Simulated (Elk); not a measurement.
# Collinear magnetic orders of CrCuO2 with Elk, part 2 of 2

Does CrCuO2 prefer parallel or opposed moments, or none?

Elk 11.2.3 (patched build); PBE with U = 3.50 eV on Cr d and U = 6.00 eV on Cu d; all-electron APW+lo, Dirac cores, scalar-relativistic bands.

So far. Step 2 (Order 1, typed as ferro ++): After 35 cycles the largest moment stands at 2.87 μB.

**3. Run 2 (antiferro q=(0,1/2,1/2) +-+-)**

Reversing part of the moments tests the sign of the couplings between them.

This order needs a doubled cell of 8 atoms. Its mesh is chosen so that both cells sample the same points.

File elk.in:

```
tasks
  0

xctype
  20

rgkmax
  7.0

nempty
  8

swidth
  0.003675

reducebf
  0.6

epsengy
  1e-05

maxscl
  100

lmaxi
  3

spinpol
  .true.

sppath
  './'

avec
  2.80945582948 1.62204007942 10.77143891037
  -5.61891165896 3.24408015884 21.54287782073
  -2.80945582948 -1.62204007942 21.54287782073

atoms
  3
  'Cr.in'
  2
  0.5000000000 0.0000000000 0.5000000000   0.000000 0.000000 -0.300000
  0.5000000000 0.5000000000 0.5000000000   0.000000 0.000000 0.300000
  'Cu.in'
  2
  0.0000000000 0.0000000000 0.0000000000   0.000000 0.000000 -0.100000
  0.0000000000 0.5000000000 0.0000000000   0.000000 0.000000 0.100000
  'O.in'
  4
  0.1079200000 0.0000000000 0.1079200000   0.000000 0.000000 0.000000
  0.1079200000 0.5000000000 0.1079200000   0.000000 0.000000 0.000000
  0.8920800000 0.0000000000 0.8920800000   0.000000 0.000000 0.000000
  0.8920800000 0.5000000000 0.8920800000   0.000000 0.000000 0.000000

ngridk
  10 5 10

dft+u
  1 1
  1 2 0.128623 0.000000
  2 2 0.220496 0.000000
```

Run with:

```sh
OMP_NUM_THREADS=16 elk
```

Numbers of over 12 decimals in the logs are rounded to 6 here.

Log:

```text
Warning(init1): few empty states an atom for a second variation :    8.000000000
 they are its basis, with spin, DFT+U, afieldc (12 by default), in Hartree-Fock and RDMFT; 30 and more for pressures
Warning(linengy): could not find 2 linearisation energies in s.c. loop 7
Warning(gndstate): core states of species 2 leak from the muffin-tin :   0.1839300486E-02
Warning(gndstate): forces or DFT+U at lmaxo under 8 : 6
  [figures from our tests cut]: type lmaxo 8 and lmaxapw 10

--- INFO.OUT ---
┌─────────────────────────┐
│ Elk code version 11.2.3 │
└─────────────────────────┘

All units are atomic (Hartree, Bohr, etc.)

┌─────────────────────────────────────────────────┐
│ Ground-state run starting from atomic densities │
└─────────────────────────────────────────────────┘

Lattice vectors :
   2.809455829       1.622040079       10.77143891
  -5.618911659       3.244080159       21.54287782
  -2.809455829      -1.622040079       21.54287782

Species : 1 (Cr)
 parameters loaded from : Cr.in
 name : chromium
 nuclear charge    :   -24.00000000
 electronic charge :    24.00000000
 atomic mass :    94783.09202
 muffin-tin radius :    2.298095220
 number of radial points in muffin-tin :    993
 inner part over the whole radius :   0.9985375307E-02
 number on inner part of muffin-tin    :    699
 approximate nuclear radius :   0.6987106690E-04
 number of mesh points to nuclear radius :    329
 atomic positions (lattice), magnetic fields (Cartesian) :
  1 :   0.00000000  0.00000000  0.00000000    0.00000000  0.00000000 -0.30000000
  2 :   0.00000000  0.50000000  0.00000000    0.00000000  0.00000000  0.30000000

Species : 2 (Cu)
 parameters loaded from : Cu.in
 name : copper
 nuclear charge    :   -29.00000000
 electronic charge :    29.00000000
 atomic mass :    115837.2717
 muffin-tin radius :    1.964206321
 number of radial points in muffin-tin :    993
 inner part over the whole radius :   0.9859102991E-02
 number on inner part of muffin-tin    :    697
 approximate nuclear radius :   0.7406004541E-04
 number of mesh points to nuclear radius :    340
 atomic positions (lattice), magnetic fields (Cartesian) :
  1 :   0.50000000  0.00000000  0.50000000    0.00000000  0.00000000 -0.10000000
  2 :   0.50000000  0.50000000  0.50000000    0.00000000  0.00000000  0.10000000

Species : 3 (O)
 parameters loaded from : O.in
 name : oxygen
 nuclear charge    :   -8.000000000
 electronic charge :    8.000000000
 atomic mass :    29165.12205
 muffin-tin radius :    1.410604112
 number of radial points in muffin-tin :    593
 inner part over the whole radius :   0.9985038113E-02
 number on inner part of muffin-tin    :    405
 approximate nuclear radius :   0.5115538663E-04
 number of mesh points to nuclear radius :    176
 atomic positions (lattice), magnetic fields (Cartesian) :
  1 :  -0.39208000  0.00000000 -0.39208000    0.00000000  0.00000000  0.00000000
  2 :  -0.39208000  0.50000000 -0.39208000    0.00000000  0.00000000  0.00000000
  3 :   0.39208000  0.00000000  0.39208000    0.00000000  0.00000000  0.00000000
  4 :   0.39208000  0.50000000  0.39208000    0.00000000  0.00000000  0.00000000

Total number of atoms per unit cell :    8
Total muffin-tin volume :    212.1920865
 ratio of muffin-tin to unit cell volume :   0.3602387482

Spin treatment :
 spin-polarised
 global magnetic field (Cartesian) :    0.000000000       0.000000000       0.000000000
 collinear magnetisation in z-direction

Number of Bravais lattice symmetries :    4
Number of crystal symmetries         :    8
Crystal has inversion symmetry
Real symmetric eigensolver will be used

k-point grid :     10     5    10
k-point offset :    0.000000000       0.000000000       0.000000000
k-point set is reduced with full crystal symmetry group
Total number of k-points :      156

Muffin-tin radius times maximum |G+k| :    7.000000000
 using average radius
Maximum |G+k| for APW functions       :    3.952842719
Maximum (1/2)|G+k|²                   :    7.812482782
Maximum |G| for potential and density :    12.00000000
Constant for pseudocharge density :    7
 order of it for each species :   14  14  14
 order of it for pair densities of each species (exact exchange by exxq0 0: 14) :   14  12   5
Radial integration step length :    1

G-vector grid sizes :     45    90    84
Number of G-vectors :    17195

Maximum angular momentum used for
 APW functions            :    8
 outer part of muffin-tin :    6
 inner part of muffin-tin :    3

Number of empty states         :     64
Total number of valence states :    216
Total number of core states    :     52

Third-order local-orbitals added for an l without core states : T
Total number of local-orbitals :    122

Exchange-correlation functional :     20     0     0
 Perdew-Burke-Ernzerhof, Phys. Rev. Lett. 77, 3865 (1996)
 gradient requirement :    1
 generalised gradient approximation (GGA)

DFT+U calculation
 fully localised limit (FLL)
 see Phys. Rev. B 52, R5467 (1995)
 species : 1 (Cr), l = 2, U =   0.12862300, J =   0.00000000
 species : 2 (Cu), l = 2, U =   0.22049600, J =   0.00000000

Smearing type :    3
 Fermi-Dirac
Smearing width :   0.3675000000E-02
Effective electronic temperature (K) :    1160.473216

Mixing type :    3
 Broyden mixing, J. Phys. A: Math. Gen. 17, L317 (1984)

Kohn-Sham potential initialised from atomic data

┌──────────────────────────────┐
│ Self-consistent loop started │
└──────────────────────────────┘

┌─────────────────┐
│ Loop number : 1 │
└─────────────────┘

Energies :
 Fermi                       :     0.252500
 sum of occupied eigenvalues :     -3277.8502219811
 electron kinetic            :      5759.9939189433
 core electron kinetic       :      5156.9712660409
 Coulomb                     :     -11207.606369382
 Coulomb potential           :     -8750.4069126509
 nuclear-nuclear             :     -928.05299034108
 electron-nuclear            :     -11834.878182988
 Hartree                     :      1555.3248039480
 Madelung                    :     -6832.4029130561
 xc potential                :     -287.03683166180
 xc effective B-field        :    -0.354795
 external B-field            :      0.000000
 exchange                    :     -258.60713545781
 correlation                 :     -5.982212
 DFT+U                       :      1.589159
 electron entropic           :    -0.74291558379953E-02
 total energy                :     -5710.6200678311
 (external B-field energy excluded from total)

Density of states at Fermi energy :    156.2666250
 (states/Hartree/unit cell)

Estimated indirect band gap :   0.2918903028E-03
 from k-point 72 to k-point 25
Estimated direct band gap   :   0.3094255778E-02
 at k-point 129

Charges :
 core                        :    52.00000000
 valence                     :    86.00000000
 interstitial                :    13.01877302
 muffin-tins (core leakage)
  species : 1 (Cr)
   atom 1                    :    22.19069239     ( -0.2209542611E-06)
   atom 2                    :    22.19069239     ( -0.2209542611E-06)
  species : 2 (Cu)
   atom 1                    :    25.87093075     (  0.1915020478E-02)
   atom 2                    :    25.87093075     (  0.1915020478E-02)
  species : 3 (O)
   atom 1                    :    7.214495177     (  0.8253720103E-06)
   atom 2                    :    7.214495177     (  0.8253720103E-06)
   atom 3                    :    7.214495177     (  0.8253720103E-06)
   atom 4                    :    7.214495177     (  0.8253720103E-06)
 total in muffin-tins        :    124.9812270
 total calculated charge     :    137.9853302
 total charge                :    138.0000000
 error                       :   0.1466976694E-01

Moments :
 interstitial                :  -0.2663436924E-16
 muffin-tins
  species : 1 (Cr)
   atom 1                    :    2.265326830
   atom 2                    :   -2.265326830
  species : 2 (Cu)
   atom 1                    :    1.555098155
   atom 2                    :   -1.555098155
  species : 3 (O)
   atom 1                    :   0.1431118596E-01
   atom 2                    :  -0.1431118596E-01
   atom 3                    :   0.1431118596E-01
   atom 4                    :  -0.1431118596E-01
 total in muffin-tins        :   0.6696032617E-15
 total moment                :   0.6429688925E-15

[... earlier loops left out ...]

┌──────────────────┐
│ Loop number : 36 │
└──────────────────┘

Energies :
 Fermi                       :     0.265648
 sum of occupied eigenvalues :     -3269.7634966912
 electron kinetic            :      5792.3225478064
 core electron kinetic       :      5155.8823942070
 Coulomb                     :     -11239.701084360
 Coulomb potential           :     -8715.2496227521
 nuclear-nuclear             :     -928.05299034108
 electron-nuclear            :     -11934.406588542
 Hartree                     :      1622.7584945228
 Madelung                    :     -6882.0762729838
 xc potential                :     -346.45950800471
 xc effective B-field        :    -0.376914
 external B-field            :      0.000000
 exchange                    :     -261.34682245651
 correlation                 :     -6.024014
 DFT+U                       :      2.140567
 electron entropic           :    -0.25757697985107E-06
 total energy                :     -5712.6088060429
 (external B-field energy excluded from total)

Density of states at Fermi energy :   0.1391446657E-02
 (states/Hartree/unit cell)

Estimated indirect band gap :   0.8272314830E-01
 from k-point 144 to k-point 3
Estimated direct band gap   :   0.9386974027E-01
 at k-point 149

Charges :
 core                        :    52.00000000
 valence                     :    86.00000000
 interstitial                :    11.76068198
 muffin-tins (core leakage)
  species : 1 (Cr)
   atom 1                    :    22.61788618     ( -0.2209582544E-06)
   atom 2                    :    22.61788618     ( -0.2209582544E-06)
  species : 2 (Cu)
   atom 1                    :    27.36356088     (  0.1839300486E-02)
   atom 2                    :    27.36356088     (  0.1839300486E-02)
  species : 3 (O)
   atom 1                    :    6.569105974     (  0.8507876861E-06)
   atom 2                    :    6.569105974     (  0.8507876861E-06)
   atom 3                    :    6.569105974     (  0.8507876861E-06)
   atom 4                    :    6.569105974     (  0.8507876861E-06)
 total in muffin-tins        :    126.2393180
 total calculated charge     :    137.9870033
 total charge                :    138.0000000
 error                       :   0.1299667409E-01

Moments :
 interstitial                :   0.1258771690E-16
 muffin-tins
  species : 1 (Cr)
   atom 1                    :    2.828332423
   atom 2                    :   -2.828332423
  species : 2 (Cu)
   atom 1                    :   0.1215239540E-01
   atom 2                    :  -0.1215239540E-01
  species : 3 (O)
   atom 1                    :   0.6834302333E-02
   atom 2                    :  -0.6834302333E-02
   atom 3                    :   0.6834302333E-02
   atom 4                    :  -0.6834302333E-02
 total in muffin-tins        :   0.4336808690E-17
 total moment                :   0.1692452559E-16

┌──────────────────────────────┐
│ Self-consistent loop stopped │
└──────────────────────────────┘

Warning : core states of species 2 leak from the muffin-tin :   0.1839300486E-02

Warning : forces or DFT+U at lmaxo under 8 : 6

Wrote STATE.OUT
```

Elapsed: 29 min, on 16 threads of Arm Neoverse V2, shared host; peak memory 2.4 GiB.

Spin moment in the muffin-tin sphere by atom:

| atom | spin moment in the muffin-tin sphere (μB) |
| --- | --- |
| Cr1 | 2.83 |
| Cr2 | -2.83 |
| Cu3 | 0.01 |
| Cu4 | -0.01 |
| O5 | 0.01 |
| O6 | -0.01 |
| O7 | 0.01 |
| O8 | -0.01 |

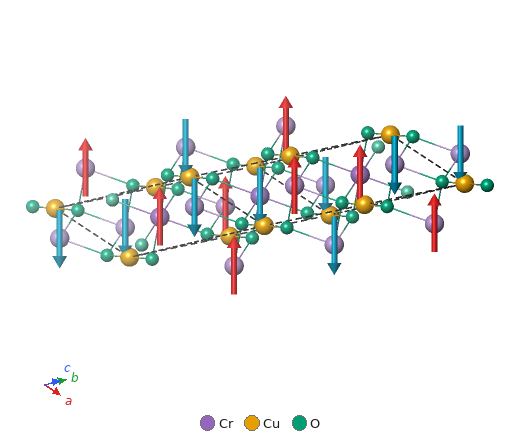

Spin moment in the muffin-tin sphere as arrows, the longest 2.83 μB. Up and down stand for the sign. Arrows give size and sign along the axis of quantisation, drawn up and down the page. The two directions have two colours. Some periodic images of atoms are drawn too.

This step gave:

```
density of states at the Fermi level : 5.11e-5 states/eV/cell
moment between the spheres           : 0 μB
magnetization                        : 0 μB
final state                          : antiferromagnetic
```

The moments seeded on 2 Cu atoms fell under 0.15 μB.

It lies 3.63 meV a seeded atom under the first start, and its largest moment is 2.83 μB against 2.87 μB.

**4. Order 3, typed as no spin polarisation**

A run without seeds gives the energy of the state without moments.

File elk.in:

```
tasks
  0

xctype
  20

rgkmax
  7.0

nempty
  8

swidth
  0.003675

epsengy
  1e-05

maxscl
  100

lmaxi
  3

sppath
  './'

avec
  2.80945582948 1.62204007942 10.77143891037
  -2.80945582948 1.62204007942 10.77143891037
  0.00000000000 -3.24408015884 10.77143891037

atoms
  3
  'Cr.in'
  1
  0.5000000000 0.5000000000 0.5000000000   0.000000 0.000000 0.000000
  'Cu.in'
  1
  0.0000000000 0.0000000000 0.0000000000   0.000000 0.000000 0.000000
  'O.in'
  2
  0.1079200000 0.1079200000 0.1079200000   0.000000 0.000000 0.000000
  0.8920800000 0.8920800000 0.8920800000   0.000000 0.000000 0.000000

ngridk
  10 10 10

dft+u
  1 1
  1 2 0.128623 0.000000
  2 2 0.220496 0.000000
```

Run with:

```sh
OMP_NUM_THREADS=16 elk
```

Log:

```text
Warning(init1): few empty states an atom for a second variation :    8.000000000
 they are its basis, with spin, DFT+U, afieldc (12 by default), in Hartree-Fock and RDMFT; 30 and more for pressures
Warning(gndstate): core states of species 2 leak from the muffin-tin :   0.1835763222E-02
Warning(gndstate): forces or DFT+U at lmaxo under 8 : 6
  [figures from our tests cut]: type lmaxo 8 and lmaxapw 10

--- INFO.OUT ---
┌─────────────────────────┐
│ Elk code version 11.2.3 │
└─────────────────────────┘

[...]
species : 3 (O)
   atom 1                    :    6.550827603     (  0.8486111966E-06)
   atom 2                    :    6.550827603     (  0.8486111966E-06)
 total in muffin-tins        :    63.09315745
 total calculated charge     :    68.99373882
 total charge                :    69.00000000
 error                       :   0.6261184495E-02

┌──────────────────────────────┐
│ Self-consistent loop stopped │
└──────────────────────────────┘

Warning : core states of species 2 leak from the muffin-tin :   0.1835763222E-02

Warning : forces or DFT+U at lmaxo under 8 : 6

Wrote STATE.OUT

[key lines of the parts left out:]
total energy                :     -2856.1859570622
```

Run time: 60 s. Hardware: 16 threads; peak memory 0.73 GiB; 14 min of CPU time.

Numbers from this step:

```yaml
density_of_states_at_the_fermi_level: 5.120 states/eV/cell
final_state: non-magnetic (no spin polarisation)
```

It lies 1608 meV a seeded atom over the first start.

**5. Energies of the orders**

These are free energies at a smearing of 0.1 eV, so its entropy term is in the differences. They are divided by the number of seeded atoms, so that cells of unlike size compare. Wavevectors q in the names are fractions of the reciprocal vectors of the first run's cell.

Orders:

| start | final state | typed order kept | energy over the lowest (meV a seeded atom) | largest sphere moment (μB) | net moment (μB a primitive cell) | DOS at the Fermi level (states/eV a primitive cell) | mesh matched | CPU time (s) |
| --- | --- | --- | --- | --- | --- | --- | --- | --- |
| ferro ++ | ferromagnetic | no | 3.63 | 2.868 | 3 | 5.59e-5 | yes | 2954 |
| antiferro q=(0,1/2,1/2) +-+- | antiferromagnetic | no | 0 | 2.828 | 0 | 0 | yes | 20784 |
| no spin polarisation | non-magnetic | - | 1612 | 0 | 0 | 5.12 | yes | 825.4 |

**6. Results**

| Quantity | Value |
| --- | --- |
| lowest state found | antiferromagnetic (typed antiferro q=(0,1/2,1/2) +-+-) |
| largest site moment | 2.83 μB |
| next state | ferromagnetic, 3.63 meV a seeded atom higher |
| run without spin seeds, over the lowest | 1612 meV a seeded atom |

In words: The lowest state found is antiferromagnetic, reached from the start antiferro q=(0,1/2,1/2) +-+-, with moments up to 2.83 μB. The two lowest states lie so close that the mesh, the functional or spin–orbit coupling could swap them. The divisor counts seeded atoms that end without a moment (2 of 4 in the lowest run); counted by the atoms that keep one, the energies are 2 times larger. Under a U a spinless open shell is left with part-filled orbitals, which the U penalises, so its energy is no clean measure of what the moments gain. Only 3 starts are shown; other collinear patterns, canted and longer-period orders are not. With a GGA and lmaxo under 10 this build's totals carry angular errors that reach some ten meV an atom in oxides, so smaller differences are in doubt. A linearisation energy was not found in some loops, which can move the energies.

[Logs and program files are shortened in this print: banners, set-up blocks, solver, clock and traceback lines can be left out without a mark of their own.]

[Logs are printed without paths, hosts, clocks, repeated set-up lines and the standing remarks that a program may print on its own settings, such as how far it seeks lower states.]

[Hosts, paths, dates, database ids (printed as entryN), source tags and the programs' standing remarks are cut or masked in the printed files.]

[Where a cell is said to come from a database of computed structures, the database is the Materials Project.]
